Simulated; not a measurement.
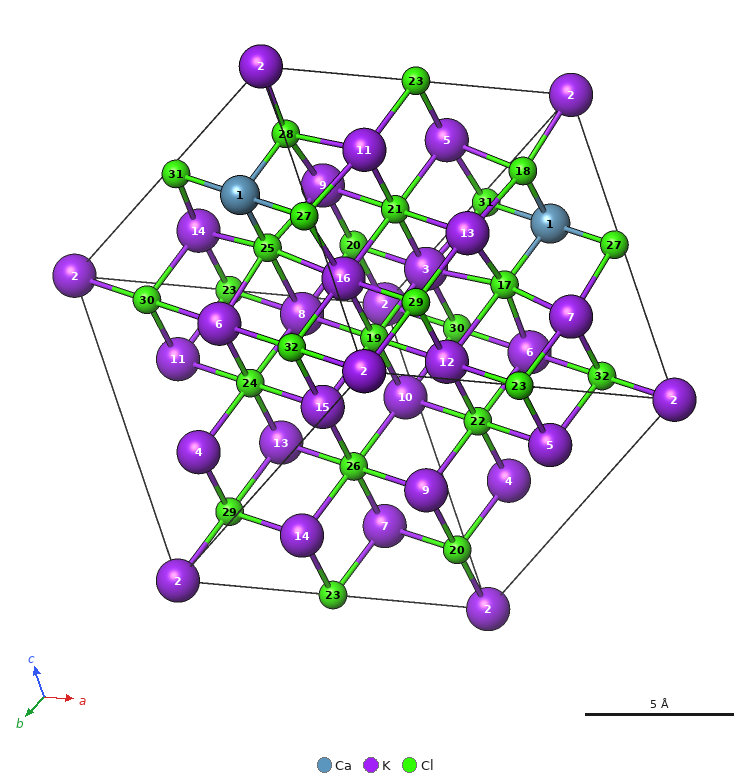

The input geometry (ball-and-stick view of the cell of the calculation, seen at an oblique angle; atoms are numbered from 1 in the order of the input). Near neighbours in the crystal (not all of them lie inside the picture): Ca has 6 Cl at 2.82 Å; K has 6 Cl at 3.19 to 3.55 Å; Cl has 1 Ca at 2.82 Å and 5 K at 3.21 to 3.55 Å; Cl has 6 K at 3.19 Å.

Run report: K15CaCl16 (charge +1), single-point calculation

- system: K15CaCl16 (defect cell, 32 atoms in the cell, total charge +1)
- method: DFT, PBE, plane waves, PAW, no spin polarisation

The structure derives from a Materials Project entry. Some settings of this run were made unusual or wrong on purpose. Figures and captions count atoms from 1; the log counts them from 0 in places.

### What the program printed
```
Engine: dft, aarch64-unknown-linux-gnu
Pseudopotentials: kind: paw
Pseudopotential: Ca, paw, valence charge 10, recommended cutoff 420 eV (normal), Ca.paw
Pseudopotential: K, paw, valence charge 9, recommended cutoff 420 eV (normal), K.paw
Pseudopotential: Cl, paw, valence charge 7, recommended cutoff 420 eV (normal), Cl.paw
Functional definition: PBE
  parameter kappa = 0.804
  parameter beta = 0.06672455060314922
  exchange = pbe_x(kappa = kappa, mu = beta*pi^2/3)
  correlation = pbe_c(beta = beta)
Crystal: 32 atoms, lattice volume = 1037.653 Å³
Basis set: ecut = 420 eV, 20377 PW (Γ), exchange–correlation on 150×150×150 points (8 copies of the dense FFT grid, shifted against one another)
Bands: 160, of which v1, the nominal top of the filled ones, is band 128 counted from 1 (127 counted from 0)
Symmetry: 48 space group operations
Space group: Im-3m (ITA 229), of the structure as read, at distance tolerance 1.0e-4 Å
k-points: 2 of 8
Non-local potential: Ca, projectors of the file, l = 0: 3, l = 1: 2, l = 2: 2
Non-local potential: K, projectors of the file, l = 0: 3, l = 1: 2, l = 2: 2
Non-local potential: Cl, projectors of the file, l = 0: 2, l = 1: 2, l = 2: 2
PAW form: soft (Blöchl's): semilocal exchange-correlation on the pseudo side does not see the compensation charge
PAW one-centre angular grid: Ca, 110 points (default); XC on 64 Gauss nodes
PAW one-centre angular grid: K, 110 points (default); XC on 64 Gauss nodes
PAW one-centre angular grid: Cl, 110 points (default); XC on 64 Gauss nodes
Initial density: superposition of atomic densities (neutral atoms scaled as one to the charged cell's electrons: chi_scale 0, normalization atom), corrected by the library's trained network
Initial wavefunctions: pseudopotential atomic-orbital guess
Functional: x = pbe(κ = 0.804, μ = 0.2195149727645171), c = pbe(β = 0.06672455060314922)
SCF iter   1: F=—  HF=-42223.609297 eV  |F-HF|=—  |Δ(HF+E_count)|=         —  Δρ=3.55e-3  dr2=1.70e-1  ethr=1.77e-3  ⟨swp⟩=10.5  Hψ=1679  notcnv=0  defer=5
preconditioner: auto → Resta (q_TF=auto, 2.161 Å⁻¹)  ε∞=2.5  [insulator: Δε(μ)=5.384 eV  Ē_g=13.812 eV  σ=0.010 eV  W_gap=1.00  n_scr=176 (ndim 8)  ℏωp=17.0 eV  f_vac=0.103  D(μ)=0.00/eV (n_scr^D=0)  ε∞_Penn≈2.5]
SCF iter   2: F=—  HF=-42223.548699 eV  |F-HF|=—  |Δ(HF+E_count)|=   6.06e-2  Δρ=1.18e-3  dr2=2.89e-2  ethr=6.64e-5  ⟨swp⟩=3.0  Hψ=610  notcnv=0  defer=52
SCF iter   3: F=—  HF=-42223.539927 eV  |F-HF|=—  |Δ(HF+E_count)|=   8.77e-3  Δρ=3.88e-4  dr2=2.08e-3  ethr=1.13e-5  ⟨swp⟩=4.0  Hψ=551  notcnv=0  defer=28
automatic band count: iteration 3 solves 148 bands in place of 160: the levels show a gap, and the empty bands left out lie too high to hold charge; the band table lists the bands solved (type scf.n_extra_bands for more)
SCF iter   4: F=—  HF=-42223.540800 eV  |F-HF|=—  |Δ(HF+E_count)|=   8.73e-4  Δρ=1.37e-4  dr2=3.33e-4  ethr=8.13e-7  ⟨swp⟩=2.0  Hψ=504  notcnv=0  defer=28
SCF iter   5: F=—  HF=-42223.540976 eV  |F-HF|=—  |Δ(HF+E_count)|=   1.76e-4  Δρ=3.12e-5  dr2=1.34e-5  ethr=1.30e-7  ⟨swp⟩=2.0  Hψ=504  notcnv=0  defer=28
SCF iter   6: F=—  HF=-42223.542019 eV  |F-HF|=—  |Δ(HF+E_count)|=   1.04e-3  Δρ=8.35e-6  dr2=1.12e-6  ethr=5.25e-9  ⟨swp⟩=2.0  Hψ=520  notcnv=0  defer=28
SCF iter   7: F=—  HF=-42223.542022 eV  |F-HF|=—  |Δ(HF+E_count)|=   3.13e-6  Δρ=2.63e-6  dr2=1.20e-7  ethr=4.37e-10  ⟨swp⟩=2.0  Hψ=524  notcnv=0  defer=28
SCF iter   8: F=—  HF=-42223.542022 eV  |F-HF|=—  |Δ(HF+E_count)|=   4.41e-8  Δρ=5.93e-7  dr2=4.66e-9  ethr=4.67e-11  ⟨swp⟩=2.0  Hψ=433  notcnv=0  defer=28
SCF iter   9: F=—  HF=-42223.542022 eV  |F-HF|=—  |Δ(HF+E_count)|=   1.17e-8  Δρ=1.19e-7  dr2=1.83e-10  ethr=1.82e-12  ⟨swp⟩=2.0  Hψ=486  notcnv=0  defer=28
SCF iter  10: F=—  HF=-42223.542022 eV  |F-HF|=—  |Δ(HF+E_count)|=  2.18e-10  Δρ=3.41e-8  dr2=1.66e-11  ethr=7.13e-14 (applied; sched 1.00e-12)  ⟨swp⟩=2.0  Hψ=524  notcnv=0  defer=28
SCF iter  11: F=—  HF=-42223.542022 eV  |F-HF|=—  |Δ(HF+E_count)|=  1.46e-11  Δρ=1.08e-8  dr2=1.68e-12  ethr=6.50e-15 (applied; sched 1.00e-12)  ⟨swp⟩=2.0  Hψ=524  notcnv=0  defer=28
SCF iter  12: F=—  HF=-42223.542022 eV  |F-HF|=—  |Δ(HF+E_count)|=  1.46e-11  Δρ=2.64e-9  dr2=8.44e-14  ethr=6.57e-16 (applied; sched 1.00e-12)  ⟨swp⟩=2.0  Hψ=486  notcnv=0  defer=28
SCF iter  13: F=-42223.542022 eV  HF=-42223.542022 eV  |F-HF|=1.46e-11  |Δ(HF+E_count)|=    0.00e0  Δρ=5.32e-10  dr2=4.81e-15  ethr=1.00e-12  ⟨swp⟩=11.5  Hψ=1343  notcnv=0
SCF 1 converged in 13 iterations: F = -42223.542022 eV  dr2 = 4.81e-15
  greatest PAW one-centre occupation: 0.995 electrons in one spin orbital (limit 2), on the Ca atom at site 0 (counted from 0), in its partial waves of l = 0
```

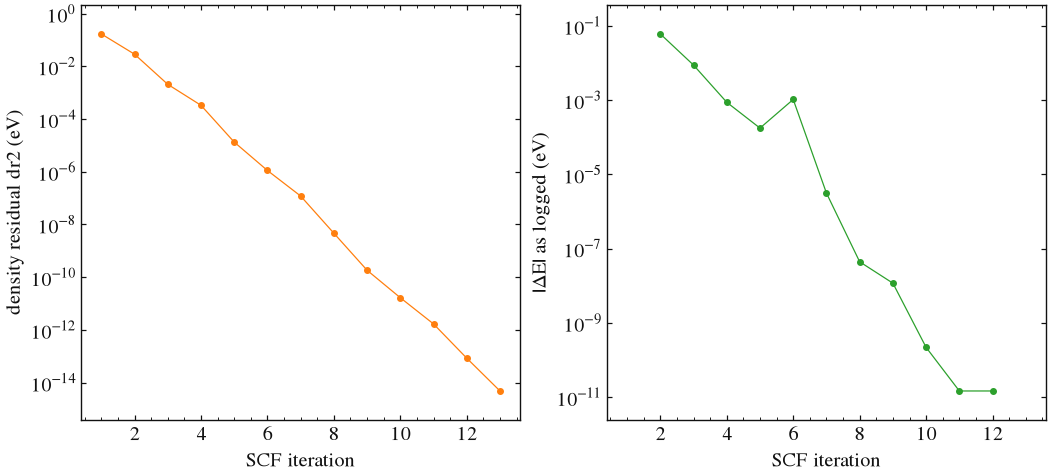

Convergence of the self-consistent field: density residual dr2 and size of the energy change against the SCF iteration. The residual falls at every step.

```
SCF converged after 13 iterations
Free energy (F): -42223.542022 eV
Harris-Foulkes:  -42223.542022 eV  (|F-HF|=1.46e-11)
Internal energy: -42223.542022 eV  (E = F + TS)
E sigma→0 (E₀):  -42223.542022 eV
Fermi energy:    3.360634 eV
--- Per-component energies (eV) ---
  E_band       = -2244.756613
  E_kinetic    = 6664.809751
  E_local      = -14047.561697  (includes V_loc(G=0)·N_el)
  E_nonlocal   = 705.607528
  E_hartree    = 4740.445851
  E_xc         = -3883.181501
  E_vxc        = -4601.897353  (∫ρ·V_xc dr)
  E_paw        = -23134.113459  (= ΣΔE_a)
  E_vpaw       = -446.607913  (= ΣTr[D̂ρ^β])
  E_aug_tail   = 0.001370  (compensation charges beyond the density's cutoff)
  E_ewald      = -13269.549866
  E_smearing   = -0.000000  (= −TS)
  E_closure    = 0.000000  (closes the sum)
  E_deformation_potential = 9.568091  (in the stress; not in F)
  Σ components = -42223.542022   (vs F -42223.542022, Δ=0.00e0)
--- Forces (eV/Å), atoms counted from 1 ---
  atom   1  Ca     0.00000000    -0.00000000     0.00000000
  atom   2  K     -0.00044383     0.00000000    -0.00044383
  atom   3  K      0.00044383    -0.00044383     0.00000000
  atom   4  K      0.00000000    -0.00000000     0.00000000
  atom   5  K      0.00000000    -0.00044383    -0.00044383
  atom   6  K      0.00044383    -0.00000000     0.00044383
  atom   7  K      0.00044383     0.00044383     0.00000000
  atom   8  K      0.00000000     0.00000000     0.00000000
  atom   9  K     -0.00044383     0.00000000     0.00044383
  atom  10  K      0.00000000     0.00044383    -0.00044383
  atom  11  K     -0.00044383     0.00044383    -0.00000000
  atom  12  K     -0.00000000    -0.00000000     0.00000000
  atom  13  K      0.00044383    -0.00000000    -0.00044383
  atom  14  K     -0.00000000    -0.00044383     0.00044383
  atom  15  K     -0.00044383    -0.00044383     0.00000000
  atom  16  K      0.00000000     0.00044383     0.00044383
  atom  17  Cl    -0.00283495     0.00000000     0.00000000
  atom  18  Cl     0.00000000    -0.00000000     0.00283495
  atom  19  Cl    -0.00000000    -0.00000000    -0.00000000
  atom  20  Cl     0.00000000    -0.00000000    -0.00000000
  atom  21  Cl     0.00000000     0.00000000     0.00000000
  atom  22  Cl    -0.00000000    -0.00000000     0.00000000
  atom  23  Cl     0.00000000    -0.00000000    -0.00000000
  atom  24  Cl    -0.00000000     0.00000000     0.00000000
  atom  25  Cl     0.00000000     0.00000000    -0.00283495
  atom  26  Cl     0.00000000    -0.00000000    -0.00000000
  atom  27  Cl    -0.00000000    -0.00283495     0.00000000
  atom  28  Cl     0.00283495    -0.00000000     0.00000000
  atom  29  Cl     0.00000000    -0.00000000     0.00000000
  atom  30  Cl     0.00000000     0.00000000     0.00000000
  atom  31  Cl     0.00000000     0.00283495    -0.00000000
  atom  32  Cl     0.00000000     0.00000000     0.00000000
  max |Σ_I F_I| component: 8.67e-19 eV/Å
--- Band table (eV) ---
  k-point 0: bands = ["-37.7457", "-26.9438", "-26.9438", "-26.9438", "-26.5410", "-26.5410", "-26.5410", "-26.5410", "-26.5369", "-26.5369", "-26.5369", "-26.5369", "-26.5369", "-26.5368", "-26.5368", "-26.5368", "-18.7572", "-18.7572", "-18.7572", "-11.8094", "-11.6679", "-11.6679", "-11.6634", "-11.6634", "-11.6634", "-11.4820", "-11.4820", "-11.4820", "-11.4634", "-11.4634", "-11.4634", "-11.3188", "-11.3180", "-11.3180", "-11.3180", "-10.4712", "-10.4681", "-10.4681", "-10.3743", "-10.3743", "-10.3743", "-10.3661", "-10.3661", "-10.3661", "-10.0666", "-10.0666", "-10.0666", "-10.0629", "-10.0629", "-10.0560", "-10.0554", "-10.0554", "-10.0554", "-10.0382", "-10.0382", "-10.0382", "-10.0219", "-10.0219", "-10.0219", "-10.0198", "-10.0198", "-10.0198", "-10.0148", "-10.0148", "-9.9963", "-9.9963", "-9.9890", "-9.9890", "-9.9890", "-9.9709", "-9.9580", "-9.9580", "-9.9580", "-9.9454", "-9.9454", "-9.9454", "-9.8922", "-9.8922", "-9.8922", "-9.8912", "-0.8076", "-0.3835", "-0.3835", "-0.3835", "-0.3045", "-0.3045", "-0.3045", "-0.1774", "-0.1774", "-0.0080", "-0.0080", "-0.0080", "0.0490", "0.0490", "0.0490", "0.0534", "0.0534", "0.1087", "0.1365", "0.1365", "0.1365", "0.2161", "0.2161", "0.2161", "0.3322", "0.3322", "0.3322", "0.3650", "0.3650", "0.3650", "0.3731", "0.3731", "0.3981", "0.3981", "0.3981", "0.4203", "0.4203", "0.4203", "0.4245", "0.4305", "0.5267", "0.5267", "0.5267", "0.5738", "0.5738", "0.5738", "0.5785", "0.5785", "6.7585", "6.7585", "6.7585", "6.9213", "7.0582", "7.0582", "7.0582", "7.7355", "7.7355", "7.8908", "7.9108", "7.9108", "7.9108", "8.0340", "8.0340", "8.0340", "8.2859", "8.2859", "8.3582", "8.3582"]
  k-point 1: bands = ["-37.7457", "-26.9439", "-26.9438", "-26.9437", "-26.5428", "-26.5402", "-26.5402", "-26.5383", "-26.5382", "-26.5382", "-26.5382", "-26.5382", "-26.5366", "-26.5363", "-26.5363", "-26.5356", "-18.7572", "-18.7572", "-18.7572", "-11.8072", "-11.6791", "-11.6779", "-11.6779", "-11.6638", "-11.6628", "-11.5129", "-11.5129", "-11.4726", "-11.4560", "-11.4216", "-11.4007", "-11.3957", "-11.3173", "-11.3173", "-11.2282", "-10.4691", "-10.4690", "-10.4690", "-10.4369", "-10.4369", "-10.3695", "-10.3676", "-10.3096", "-10.3096", "-10.0996", "-10.0996", "-10.0903", "-10.0749", "-10.0716", "-10.0716", "-10.0649", "-10.0649", "-10.0467", "-10.0418", "-10.0390", "-10.0351", "-10.0351", "-10.0345", "-10.0345", "-10.0338", "-10.0314", "-10.0231", "-10.0223", "-10.0219", "-10.0219", "-10.0088", "-10.0048", "-9.9939", "-9.9939", "-9.9753", "-9.9544", "-9.9431", "-9.9312", "-9.9164", "-9.9129", "-9.9129", "-9.8820", "-9.8807", "-9.8807", "-9.8046", "-0.8339", "-0.3826", "-0.3795", "-0.3657", "-0.3657", "-0.3275", "-0.3275", "-0.2339", "-0.2044", "-0.0682", "-0.0682", "-0.0528", "0.0221", "0.0221", "0.0395", "0.1111", "0.1499", "0.1548", "0.1802", "0.1802", "0.1923", "0.2448", "0.2533", "0.2533", "0.2988", "0.2988", "0.2993", "0.3225", "0.3524", "0.3524", "0.3525", "0.3700", "0.3738", "0.3738", "0.4456", "0.4497", "0.4497", "0.4596", "0.4769", "0.4769", "0.4855", "0.4944", "0.5303", "0.5303", "0.5647", "0.5796", "0.6552", "0.6552", "6.0661", "6.9155", "6.9692", "6.9692", "7.0644", "7.3114", "7.4772", "7.4772", "7.6402", "7.7439", "7.7470", "7.7470", "8.0427", "8.0427", "8.0672", "8.1178", "8.1770", "8.2686", "8.2746", "8.2746"]
```

The run was set up as follows.

### The input
```yaml
crystal:
  lattice:
    - [6.3777003498, -6.3777003498, -6.3777003498]
    - [-6.3777003498, 6.3777003498, -6.3777003498]
    - [6.3777003498, 6.3777003498, 6.3777003498]
  atoms:
    - { symbol: Ca, position: [0.0, 0.25, 0.75] }
    - { symbol: K, position: [0.0, -0.0002544465, 0.0002544465] }
    - { symbol: K, position: [0.7497455535, 0.5002544465, 0.75] }
    - { symbol: K, position: [0.0, 0.75, 0.25] }
    - { symbol: K, position: [0.7497455535, 0.25, 0.0002544465] }
    - { symbol: K, position: [0.0, 0.5002544465, 0.4997455535] }
    - { symbol: K, position: [0.7497455535, -0.0002544465, 0.2494911069] }
    - { symbol: K, position: [0.5, 0.75, 0.75] }
    - { symbol: K, position: [0.5005088931, 0.5002544465, 0.0002544465] }
    - { symbol: K, position: [0.7497455535, 0.7494911069, 0.4997455535] }
    - { symbol: K, position: [0.2502544465, -0.0002544465, 0.75] }
    - { symbol: K, position: [0.5, 0.25, 0.25] }
    - { symbol: K, position: [0.4994911069, -0.0002544465, 0.4997455535] }
    - { symbol: K, position: [0.2502544465, 0.7505088931, 0.0002544465] }
    - { symbol: K, position: [0.2502544465, 0.5002544465, 0.2505088931] }
    - { symbol: K, position: [0.2502544465, 0.25, 0.4997455535] }
    - { symbol: Cl, position: [0.7786826831, 0.25, 0.5286826831] }
    - { symbol: Cl, position: [0.7786826831, 0.0286826831, 0.75] }
    - { symbol: Cl, position: [0.5, 0.5, 0.5] }
    - { symbol: Cl, position: [0.75, 0.75, 0.0] }
    - { symbol: Cl, position: [0.5, 0.25, 0.75] }
    - { symbol: Cl, position: [0.75, 0.5, 0.25] }
    - { symbol: Cl, position: [0.5, 0.0, 0.0] }
    - { symbol: Cl, position: [0.25, 0.75, 0.5] }
    - { symbol: Cl, position: [0.2213173169, 0.4713173169, 0.75] }
    - { symbol: Cl, position: [0.5, 0.75, 0.25] }
    - { symbol: Cl, position: [0.0, 0.0286826831, 0.5286826831] }
    - { symbol: Cl, position: [0.2213173169, 0.25, -0.0286826831] }
    - { symbol: Cl, position: [0.25, 0.0, 0.25] }
    - { symbol: Cl, position: [0.0, 0.75, 0.75] }
    - { symbol: Cl, position: [0.0, 0.4713173169, -0.0286826831] }
    - { symbol: Cl, position: [0.0, 0.25, 0.25] }
  host:
    lattice:
      - [0.0, 3.1888501749, 3.1888501749]
      - [3.1888501749, 0.0, 3.1888501749]
      - [3.1888501749, 3.1888501749, 0.0]
    atoms:
      - { symbol: K, position: [0.0, 0.0, 0.0] }
      - { symbol: Cl, position: [0.5, 0.5, 0.5] }
total_charge: 1
basis:
  ecutwfc: 420
  xc_grid: 2
kpoints:
  mp_grid: { grid: [2, 2, 2], shift: [0.5, 0.5, 0.5] }
hamiltonian:
  xc: pbe
scf:
  occupations: { method: gaussian, width: 0.01 }
  convergence: { dr2_threshold: 1.0e-14 }
  max_iter: 60
output:
  forces: true
  eigenvalues: true
```

Run as:
```bash
dft run input.yaml --threads 4 --pin off --max-ram 6144MiB --backend cpu --events-out ev --progress --plain --runs-dir out
```

### Outcome

```json
{"quantity": "outcome", "value": "converged"}
{"quantity": "electrons treated", "value": "256"}
{"quantity": "free energy", "value": "−42223.5420 eV"}
{"quantity": "Fermi energy", "value": "3.361 eV"}
{"quantity": "gap on the k-point mesh", "value": "5.41 eV"}
{"quantity": "largest force (length of the vector)", "value": "0.003 eV/Å"}
{"quantity": "hardware", "value": "4 threads of Arm Neoverse V1, 24 GiB of memory available, shared host"}
{"quantity": "wall time", "value": "9.9 s (CPU time 38 s)"}
{"quantity": "peak memory", "value": "1.8 GiB"}
```

### Notes

This input holds a deliberate fault: an extremely tight threshold (`scf.convergence.dr2_threshold`). The threshold was met all the same, at the cost of more iterations.
